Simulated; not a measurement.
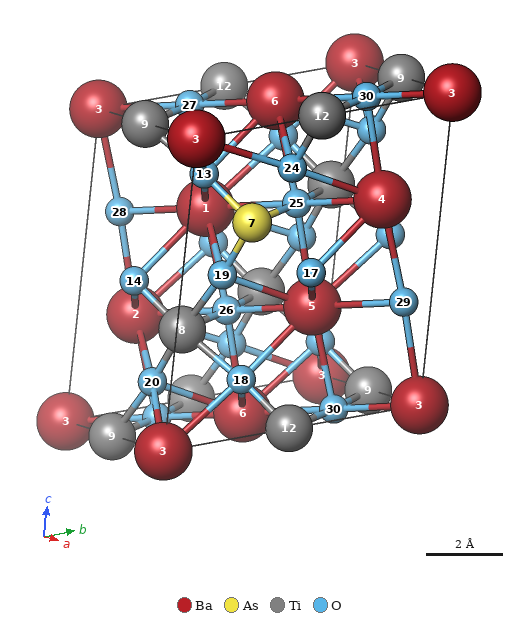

Figure 1. The starting structure (ball-and-stick view of the cell of the calculation, seen slightly off an axis; atoms are numbered from 1 in the order of the input). An atom can appear more than once, as a periodic image.

**Geometry relaxation, with input and output: Ba6Ti5AsO18 (part 1 of 3)**

Ba6Ti5AsO18 (defect cell, 30 atoms in the cell), computed with DFT PBEsol, scalar-relativistic, plane waves, PAW, spin-polarised.

The structure derives from a Materials Project entry. It belongs to a series of runs on one base structure; here: As_Ti, charge +0, atoms relaxed at the host's cell. Figures and captions count atoms from 1; the log counts them from 0 in places.

## Input
```yaml
crystal:
  lattice:
    - [3.9499157002, 0.0, -5.6773130363]
    - [-3.9499157002, 0.0, -5.6773130363]
    - [0.0, 8.4853545153, -2.8386565182]
  atoms:
    - { symbol: Ba, position: [0.331517391, 0.331517391, 0.6666666667] }
    - { symbol: Ba, position: [0.1648507243, 0.1648507243, 0.3333333333] }
    - { symbol: Ba, position: [0.9981840577, 0.9981840577, 1.0] }
    - { symbol: Ba, position: [0.831517391, 0.831517391, 0.6666666667] }
    - { symbol: Ba, position: [0.6648507243, 0.6648507243, 0.3333333333] }
    - { symbol: Ba, position: [0.4981840577, 0.4981840577, 0.0] }
    - { symbol: As, position: [0.8250937915, 0.3250937915, 0.6666666667], spin: 0.143 }
    - { symbol: Ti, position: [0.6584271249, 0.1584271249, 0.3333333333] }
    - { symbol: Ti, position: [0.4917604582, 0.9917604582, 1.0] }
    - { symbol: Ti, position: [0.3250937915, 0.8250937915, 0.6666666667] }
    - { symbol: Ti, position: [0.1584271249, 0.6584271249, 0.3333333333] }
    - { symbol: Ti, position: [0.9917604582, 0.4917604582, 1.0] }
    - { symbol: O, position: [0.6744531072, 0.1744531072, 0.8303859628], spin: 0.143 }
    - { symbol: O, position: [0.5077864405, 0.0077864405, 0.4970526295] }
    - { symbol: O, position: [0.3411197739, 0.8411197739, 0.1637192962] }
    - { symbol: O, position: [0.1744531072, 0.6744531072, 0.8303859628] }
    - { symbol: O, position: [0.0077864405, 0.5077864405, 0.4970526295], spin: 0.143 }
    - { symbol: O, position: [0.8411197739, 0.3411197739, 0.1637192962] }
    - { symbol: O, position: [0.7563127553, 0.2563127553, 0.5029473705], spin: 0.143 }
    - { symbol: O, position: [0.5896460886, 0.0896460886, 0.1696140372] }
    - { symbol: O, position: [0.4229794219, 0.9229794219, 0.8362807038] }
    - { symbol: O, position: [0.2563127553, 0.7563127553, 0.5029473705] }
    - { symbol: O, position: [0.0896460886, 0.5896460886, 0.1696140372] }
    - { symbol: O, position: [0.9229794219, 0.4229794219, 0.8362807038], spin: 0.143 }
    - { symbol: O, position: [0.5893396217, 0.5893396217, 0.6666666667], spin: 0.143 }
    - { symbol: O, position: [0.422672955, 0.422672955, 0.3333333333] }
    - { symbol: O, position: [0.2560062883, 0.2560062883, 1.0] }
    - { symbol: O, position: [0.0893396217, 0.0893396217, 0.6666666667], spin: 0.143 }
    - { symbol: O, position: [0.922672955, 0.922672955, 0.3333333333] }
    - { symbol: O, position: [0.7560062883, 0.7560062883, 1.0] }
  host:
    lattice:
      - [3.9499157002, 0.0, 0.0]
      - [0.0, 2.8284515051, 2.8386565182]
      - [0.0, -2.8284515051, 2.8386565182]
    atoms:
      - { symbol: Ba, position: [0.0, 0.0036318847, 0.0036318847] }
      - { symbol: Ti, position: [0.5, 0.5164790836, 0.5164790836] }
      - { symbol: O, position: [0.5, 0.9814797485, 0.49032186] }
      - { symbol: O, position: [0.5, 0.49032186, 0.9814797485] }
      - { symbol: O, position: [0.0, 0.4879874233, 0.4879874233] }
basis:
  ecutwfc: 420
  xc_grid: 2
kpoints:
  mp_grid: { grid: [2, 2, 2], shift: [0.5, 0.5, 0.5] }
hamiltonian:
  xc: pbesol
scf:
  occupations: { method: gaussian, width: 0.02 }
  lower_state_search: "off"
output:
  forces: true
  stress: false
  eigenvalues: true
  populations: true
  charged_corrections: { defect_position: [0.82509379, 0.32509379, 0.66666667] }
  write_density: true
  write_potential: true
  elf: true
  volumetric_format: npy
magnetization:
  spin_polarized: true
relax:
  adjacent_minimum: "off"
  f_tol: 0.03
  max_steps: 40
```

Run as:
```bash
dft run input.yaml --threads 8 --pin off --max-ram 16384MiB --backend cpu --events-out ev --progress --plain --runs-dir out
```

## The program's output
```
Engine: dft, aarch64-unknown-linux-gnu
Pseudopotentials: kind: paw
Pseudopotential: Ba, paw, valence charge 10, recommended cutoff 420 eV (normal), Ba.paw
Pseudopotential: As, paw, valence charge 15, recommended cutoff 420 eV (normal), As.paw
Pseudopotential: Ti, paw, valence charge 12, recommended cutoff 420 eV (normal), Ti.paw
Pseudopotential: O, paw, valence charge 6, recommended cutoff 420 eV (normal), O.paw
Functional definition: PBEsol
  exchange = pbesol_x
  correlation = pbesol_c
Crystal: 30 atoms, lattice volume = 380.567 Å³
Basis set: ecut = 420 eV, 7453 PW (Γ), exchange–correlation on 96×96×120 points (8 copies of the dense FFT grid, shifted against one another)
Bands: 153, of which v1, the nominal top of the filled ones, is band 122 counted from 1 (121 counted from 0)
Symmetry: 2 space group operations
Space group: Cm (ITA 8), of the structure as read, at distance tolerance 7.2e-5 Å
Magnetic group: BNS 8.32 (UNI 39), of the structure as read, at distance tolerance 7.2e-5 Å
k-points: 3 of 8 (time reversal used)
Non-local potential: Ba, projectors of the file, l = 0: 3, l = 1: 2, l = 2: 2, l = 3: 2
Non-local potential: As, projectors of the file, l = 0: 2, l = 1: 2, l = 2: 3, l = 3: 1
Non-local potential: Ti, projectors of the file, l = 0: 3, l = 1: 2, l = 2: 3, l = 3: 1
Non-local potential: O, projectors of the file, l = 0: 2, l = 1: 2, l = 2: 1
PAW form: soft (Blöchl's): semilocal exchange-correlation on the pseudo side does not see the compensation charge
PAW frozen core: Ba, regenerated for the run's functional, and the local potential with it (the file was generated under x = pbe(κ = 0.804, μ = 0.2195149727645171), c = pbe(β = 0.06672455060314922))
PAW frozen core: As, regenerated for the run's functional, and the local potential with it (the file was generated under x = pbe(κ = 0.804, μ = 0.2195149727645171), c = pbe(β = 0.06672455060314922))
PAW frozen core: Ti, regenerated for the run's functional, and the local potential with it (the file was generated under x = pbe(κ = 0.804, μ = 0.2195149727645171), c = pbe(β = 0.06672455060314922))
PAW frozen core: O, regenerated for the run's functional, and the local potential with it (the file was generated under x = pbe(κ = 0.804, μ = 0.2195149727645171), c = pbe(β = 0.06672455060314922))
PAW one-centre angular grid: Ba, 194 points (default); XC on 64 Gauss nodes
PAW one-centre angular grid: As, 590 points (default); XC on 64 Gauss nodes
PAW one-centre angular grid: Ti, 590 points (default); XC on 64 Gauss nodes
PAW one-centre angular grid: O, 110 points (default); XC on 64 Gauss nodes
Initial density: superposition of atomic densities (chi_scale 0.1, normalization cell, long waves kept (reshape's long-wave potential 0.10 eV rms))
Starting moments: Σ|m| = 1.001 μB on 7 of 30 sites
Initial wavefunctions: pseudopotential atomic-orbital guess
Functional: x = pbesol(κ = 0.804, μ = 0.12345679012345678), c = pbesol(β = 0.046)
SCF iter   1: F=—  HF=-62503.932563 eV  |F-HF|=—  |Δ(HF+E_count)|=         —  Δρ=3.62e-2 (↑3.62e-2 ↓3.11e-2)  dr2=3.14e1  dr2_m=9.54e-2  M=0.003 μB ∫|m|=0.290 μB  β_m=0.30  ethr=3.10e-3  ⟨swp⟩=5.7  Hψ=3846  notcnv=0  defer=45
preconditioner: auto → Resta (q_TF=auto, 2.532 Å⁻¹)  ε∞=5.8  [insulator: Δε(μ)=0.070 eV  Ē_g=11.702 eV  σ=0.020 eV  W_gap=0.99  n_scr=102 (ndim 8)  ℏωp=25.6 eV  f_vac=0.000  D(μ)=0.72/eV (n_scr^D=0)  ε∞_Penn≈5.8]
spin=Collinear: Resta preconditioning applied to the charge; magnetization (m = ρ↑ − ρ↓) channel mixes plain (no charge-response kernel on spin).
SCF iter   2: F=—  HF=-62499.613275 eV  |F-HF|=—  |Δ(HF+E_count)|=    4.32e0  Δρ=1.97e-2 (↑1.97e-2 ↓1.91e-2)  dr2=8.71e0  dr2_m=5.45e-2  M=0.000 μB ∫|m|=0.207 μB  β_m=0.30  ethr=3.10e-3  ⟨swp⟩=2.3  Hψ=1426  notcnv=0  defer=148
SCF iter   3: F=—  HF=-62497.961825 eV  |F-HF|=—  |Δ(HF+E_count)|=    1.65e0  Δρ=1.12e-2 (↑1.12e-2 ↓1.08e-2)  dr2=2.81e0  dr2_m=3.04e-2  M=0.000 μB ∫|m|=0.160 μB  β_m=0.30  ethr=3.10e-3  ⟨swp⟩=3.0  Hψ=1253  notcnv=0  defer=154
SCF iter   4: F=—  HF=-62497.270126 eV  |F-HF|=—  |Δ(HF+E_count)|=   6.92e-1  Δρ=5.11e-3 (↑4.93e-3 ↓5.11e-3)  dr2=2.78e-1  dr2_m=1.72e-2  M=0.000 μB ∫|m|=0.122 μB  β_m=0.30  ethr=1.15e-3  ⟨swp⟩=3.0  Hψ=1452  notcnv=0  defer=154
SCF iter   5: F=—  HF=-62497.215470 eV  |F-HF|=—  |Δ(HF+E_count)|=   5.47e-2  Δρ=3.06e-3 (↑2.74e-3 ↓3.06e-3)  dr2=6.07e-2  dr2_m=9.76e-3  M=0.000 μB ∫|m|=0.095 μB  β_m=0.30  ethr=1.14e-4  ⟨swp⟩=3.3  Hψ=1438  notcnv=0  defer=154
SCF iter   6: F=—  HF=-62497.212181 eV  |F-HF|=—  |Δ(HF+E_count)|=   3.29e-3  Δρ=1.60e-3 (↑1.60e-3 ↓1.50e-3)  dr2=1.06e-2  dr2_m=5.56e-3  M=0.000 μB ∫|m|=0.075 μB  β_m=0.30  ethr=2.50e-5  ⟨swp⟩=3.0  Hψ=1493  notcnv=0  defer=154
SCF iter   7: F=—  HF=-62497.213480 eV  |F-HF|=—  |Δ(HF+E_count)|=   1.30e-3  Δρ=1.12e-3 (↑1.12e-3 ↓1.08e-3)  dr2=3.44e-3  dr2_m=3.20e-3  M=0.000 μB ∫|m|=0.060 μB  β_m=0.30  ethr=4.36e-6  ⟨swp⟩=2.0  Hψ=1382  notcnv=0  defer=154
Mixer restart at iter 7: flushing history
spin-set hold released at iteration 7 (site moments contracting): the magnetisation degrees of freedom join the quasi-Newton model from the next iteration; the mixer history was flushed
SCF iter   8: F=—  HF=-62497.213921 eV  |F-HF|=—  |Δ(HF+E_count)|=   4.41e-4  Δρ=8.26e-4 (↑8.26e-4 ↓8.14e-4)  dr2=1.60e-3  dr2_m=1.85e-3  M=0.000 μB ∫|m|=0.048 μB  β_m=0.65  ethr=1.42e-6  ⟨swp⟩=2.0  Hψ=1008  notcnv=0  defer=154
SCF iter   9: F=—  HF=-62497.215039 eV  |F-HF|=—  |Δ(HF+E_count)|=   1.12e-3  Δρ=2.44e-4 (↑1.75e-4 ↓2.44e-4)  dr2=3.91e-4  dr2_m=6.99e-5  M=0.000 μB ∫|m|=0.012 μB  β_m=0.65  ethr=6.60e-7  ⟨swp⟩=2.0  Hψ=1426  notcnv=0  defer=154
SCF iter  10: F=—  HF=-62497.215057 eV  |F-HF|=—  |Δ(HF+E_count)|=   1.75e-5  Δρ=1.21e-4 (↑1.21e-4 ↓9.24e-5)  dr2=1.31e-4  dr2_m=1.04e-5  M=0.000 μB ∫|m|=0.006 μB  β_m=0.59  ethr=1.61e-7  ⟨swp⟩=2.0  Hψ=1613  notcnv=0  defer=154
iter 11 did not close the SCF: its close was put off for a magnetic moment that had not settled (scf_convergence_deferred on its scf_iter line)
SCF iter  11: F=-62497.215044 eV  HF=-62497.215044 eV  |F-HF|=8.65e-8  |Δ(HF+E_count)|=   1.25e-5  Δρ=2.88e-5 (↑2.88e-5 ↓2.56e-5)  dr2=3.70e-6  dr2_m=1.87e-6  M=0.000 μB ∫|m|=0.003 μB  β_m=0.76  ethr=9.26e-9  ⟨swp⟩=20.3  Hψ=9771  notcnv=0
iter 12 did not close the SCF: its close was put off for a magnetic moment that had not settled (scf_convergence_deferred on its scf_iter line)
SCF iter  12: F=-62497.215046 eV  HF=-62497.215046 eV  |F-HF|=8.48e-7  |Δ(HF+E_count)|=   2.09e-6  Δρ=9.95e-6 (↑9.08e-6 ↓9.95e-6)  dr2=1.09e-6  dr2_m=6.66e-8  M=0.000 μB ∫|m|=0.001 μB  β_m=0.65  ethr=1.52e-9  ⟨swp⟩=8.2  Hψ=6630  notcnv=0
SCF iter  13: F=-62497.215046 eV  HF=-62497.215046 eV  |F-HF|=1.24e-8  |Δ(HF+E_count)|=   1.37e-7  Δρ=1.90e-6 (↑1.90e-6 ↓1.79e-6)  dr2=3.64e-8  dr2_m=3.07e-9  M=0.000 μB ∫|m|=0.000 μB  ethr=4.50e-10  ⟨swp⟩=8.0  Hψ=6451  notcnv=0
WARN: the starting moments were not kept: the SCF closed with an absolute magnetisation of 1.2e-4 μB, where they sum to 1.001 μB in size (7 sites). That is at most 0.1 of that sum. Measured as dr2_m measures the in/out step, that magnetisation stands 7.6e-10 eV from none, at or under the dr2_threshold of 2.3e-5 eV: it is no larger than a step whose dr2_m would equal this threshold. The system may hold no moment; this SCF shows only that its start led to no more than that. To try another start: raise the starting moments (crystal.atoms[].spin, magnetization.per_species, magnetization.initial_magnetization, or on a non-collinear deck that types none of these the spinor_matrix: blocks that start its atoms; where the total moment is fixed, keep their sum and leave initial_magnetization as it is; typed ones take the place of any that the run laid by itself, positive ones on a crystal's lanthanoids without a Hubbard term where scf.initial_density.shell_occupations: [] is typed) or, if the notice of its spin-set hold's release reads "site moments contracting" or "site moments show no strong build", lengthen the hold (scf.mixing.spin_hold: { on: { confirm: 4 } }). Each may lead to a state that holds a moment. A second SCF, from the converged charge density, with the starting moments and any scf.initial_density.shell_occupations laid on it anew, would have followed, and was not run: the deck does not ask for one (magnetization.retry_lost_moments is false, the default). To let it run, set magnetization.retry_lost_moments: true and run the deck again, where that key's refused combinations let it; where memory then withholds it, that run's warning says so.
SCF 1 converged in 13 iterations: F = -62497.215046 eV  dr2 = 3.64e-8
  greatest PAW one-centre occupation: 1.000 electrons in one spin orbital (limit 2), on the As atom at site 6 (counted from 0), in its partial waves of l = 2
relax step   1: F+E_penalty+E_count = -62497.21504635 eV  Δ(F+E_penalty+E_count) = +0.000e0 eV  max|allowed force component| = 5.029e-1 eV/Å  Δτ_max = 0.0000 Å  (13 SCF iters, dr2 threshold 2.25e-5 eV, accepted)
Initial density: handed on by an earlier stage of this run
Starting moments: Σ|m| = 1.001 μB on 7 of 30 sites; this step starts from the density that it was given
Initial wavefunctions: those handed on with the density
iter 1 solved again at ethr=1.90e-5 eV; its pass at ethr=3.10e-3 eV (dr2=4.62e-2 eV) is discarded
SCF iter   1: F=—  HF=-62497.268823 eV  |F-HF|=—  |Δ(HF+E_count)|=         —  Δρ=2.05e-3 (↑2.05e-3 ↓1.74e-3)  dr2=4.67e-2  dr2_m=4.94e-4  M=0.000 μB ∫|m|=0.008 μB  β_m=0.30  ethr=1.90e-5  ⟨swp⟩=2.0  Hψ=2534  notcnv=0  defer=154
preconditioner: auto → Resta (q_TF=auto, 2.532 Å⁻¹)  ε∞=5.4  [insulator: Δε(μ)=0.549 eV  Ē_g=12.606 eV  σ=0.020 eV  W_gap=1.00  n_scr=102 (ndim 8)  ℏωp=26.4 eV  f_vac=0.000  D(μ)=0.00/eV (n_scr^D=0)  ε∞_Penn≈5.4]
spin=Collinear: Resta preconditioning applied to the charge; magnetization (m = ρ↑ − ρ↓) channel mixes plain (no charge-response kernel on spin).
SCF iter   2: F=—  HF=-62497.263151 eV  |F-HF|=—  |Δ(HF+E_count)|=   5.67e-3  Δρ=1.33e-3 (↑1.33e-3 ↓1.11e-3)  dr2=1.58e-2  dr2_m=2.68e-4  M=0.000 μB ∫|m|=0.006 μB  β_m=0.48  ethr=1.90e-5  ⟨swp⟩=2.0  Hψ=866  notcnv=0  defer=154
SCF iter   3: F=—  HF=-62497.260260 eV  |F-HF|=—  |Δ(HF+E_count)|=   2.89e-3  Δρ=4.51e-4 (↑4.51e-4 ↓4.01e-4)  dr2=2.25e-3  dr2_m=3.66e-5  M=0.000 μB ∫|m|=0.002 μB  β_m=0.52  ethr=6.50e-6  ⟨swp⟩=2.0  Hψ=1348  notcnv=0  defer=154
SCF iter   4: F=—  HF=-62497.259963 eV  |F-HF|=—  |Δ(HF+E_count)|=   2.97e-4  Δρ=1.05e-4 (↑9.67e-5 ↓1.05e-4)  dr2=1.61e-4  dr2_m=9.29e-7  M=0.000 μB ∫|m|=0.000 μB  β_m=0.58  ethr=9.24e-7  ⟨swp⟩=2.0  Hψ=1205  notcnv=0  defer=154
SCF iter   5: F=—  HF=-62497.259950 eV  |F-HF|=—  |Δ(HF+E_count)|=   1.25e-5  Δρ=5.83e-5 (↑5.70e-5 ↓5.83e-5)  dr2=4.30e-5  dr2_m=1.96e-8  M=0.000 μB ∫|m|=0.000 μB  β_m=0.63  ethr=6.61e-8  ⟨swp⟩=2.0  Hψ=1250  notcnv=0  defer=154
SCF iter   6: F=-62497.259939 eV  HF=-62497.259948 eV  |F-HF|=8.84e-6  |Δ(HF+E_count)|=   2.83e-6  Δρ=2.63e-5 (↑2.63e-5 ↓2.62e-5)  dr2=1.19e-5  dr2_m=1.60e-8  M=0.000 μB ∫|m|=0.000 μB  ethr=6.51e-9  ⟨swp⟩=18.8  Hψ=9173  notcnv=0
the starting moments were not kept: the SCF closed with an absolute magnetisation of 5.1e-5 μB, where they sum to 1.001 μB in size (7 sites). That is at most 0.1 of that sum. Measured as dr2_m measures the in/out step, that magnetisation stands 3.1e-10 eV from none, at or under the dr2_threshold of 1.6e-5 eV: it is no larger than a step whose dr2_m would equal this threshold.
SCF 2 converged in 6 iterations: F = -62497.259939 eV  dr2 = 1.19e-5
[... from here on the iterations of each SCF are left out, up to the last one ...]
relax step   2: F+E_penalty+E_count = -62497.25993880 eV  Δ(F+E_penalty+E_count) = -4.489e-2 eV  max|allowed force component| = 6.358e-1 eV/Å  Δτ_max = 0.0473 Å  (6 SCF iters, dr2 threshold 1.58e-5 eV, accepted)
preconditioner: auto → Resta (q_TF=auto, 2.532 Å⁻¹)  ε∞=5.4  [insulator: Δε(μ)=0.550 eV  Ē_g=12.622 eV  σ=0.020 eV  W_gap=1.00  n_scr=102 (ndim 8)  ℏωp=26.4 eV  f_vac=0.000  D(μ)=0.00/eV (n_scr^D=0)  ε∞_Penn≈5.4]
spin=Collinear: Resta preconditioning applied to the charge; magnetization (m = ρ↑ − ρ↓) channel mixes plain (no charge-response kernel on spin).
the starting moments were not kept: the SCF closed with an absolute magnetisation of 4.2e-5 μB, where they sum to 1.001 μB in size (7 sites). That is at most 0.1 of that sum. Measured as dr2_m measures the in/out step, that magnetisation stands 1.9e-10 eV from none, at or under the dr2_threshold of 2.5e-5 eV: it is no larger than a step whose dr2_m would equal this threshold.
SCF 3 converged in 6 iterations: F = -62497.279445 eV  dr2 = 1.00e-5
relax step   3: F+E_penalty+E_count = -62497.27944495 eV  Δ(F+E_penalty+E_count) = -1.951e-2 eV  max|allowed force component| = 4.779e-1 eV/Å  Δτ_max = 0.0264 Å  (6 SCF iters, dr2 threshold 2.53e-5 eV, accepted)
preconditioner: auto → Resta (q_TF=auto, 2.532 Å⁻¹)  ε∞=5.4  [insulator: Δε(μ)=0.567 eV  Ē_g=12.623 eV  σ=0.020 eV  W_gap=1.00  n_scr=102 (ndim 8)  ℏωp=26.4 eV  f_vac=0.000  D(μ)=0.00/eV (n_scr^D=0)  ε∞_Penn≈5.4]
spin=Collinear: Resta preconditioning applied to the charge; magnetization (m = ρ↑ − ρ↓) channel mixes plain (no charge-response kernel on spin).
the starting moments were not kept: the SCF closed with an absolute magnetisation of 4.8e-5 μB, where they sum to 1.001 μB in size (7 sites). That is at most 0.1 of that sum. Measured as dr2_m measures the in/out step, that magnetisation stands 1.9e-10 eV from none, at or under the dr2_threshold of 1.0e-4 eV: it is no larger than a step whose dr2_m would equal this threshold.
SCF 4 converged in 5 iterations: F = -62497.293070 eV  dr2 = 1.56e-5
relax step   4: F+E_penalty+E_count = -62497.29306994 eV  Δ(F+E_penalty+E_count) = -1.362e-2 eV  max|allowed force component| = 3.844e-1 eV/Å  Δτ_max = 0.0177 Å  (5 SCF iters, dr2 threshold 1.00e-4 eV, accepted)
preconditioner: auto → Resta (q_TF=auto, 2.532 Å⁻¹)  ε∞=5.4  [insulator: Δε(μ)=0.583 eV  Ē_g=12.635 eV  σ=0.020 eV  W_gap=1.00  n_scr=102 (ndim 8)  ℏωp=26.4 eV  f_vac=0.000  D(μ)=0.00/eV (n_scr^D=0)  ε∞_Penn≈5.4]
spin=Collinear: Resta preconditioning applied to the charge; magnetization (m = ρ↑ − ρ↓) channel mixes plain (no charge-response kernel on spin).
the starting moments were not kept: the SCF closed with an absolute magnetisation of 4.3e-5 μB, where they sum to 1.001 μB in size (7 sites). That is at most 0.1 of that sum. Measured as dr2_m measures the in/out step, that magnetisation stands 2.2e-10 eV from none, at or under the dr2_threshold of 8.3e-5 eV: it is no larger than a step whose dr2_m would equal this threshold.
SCF 5 converged in 6 iterations: F = -62497.309580 eV  dr2 = 1.24e-5
```

Run time: the PBEsol relaxation behind this (30 atoms in its input) needed 86 s of wall time on 8 threads of Arm Neoverse V1, with a peak memory of 1.8 GiB. The machine was shared, and the program was a development build.
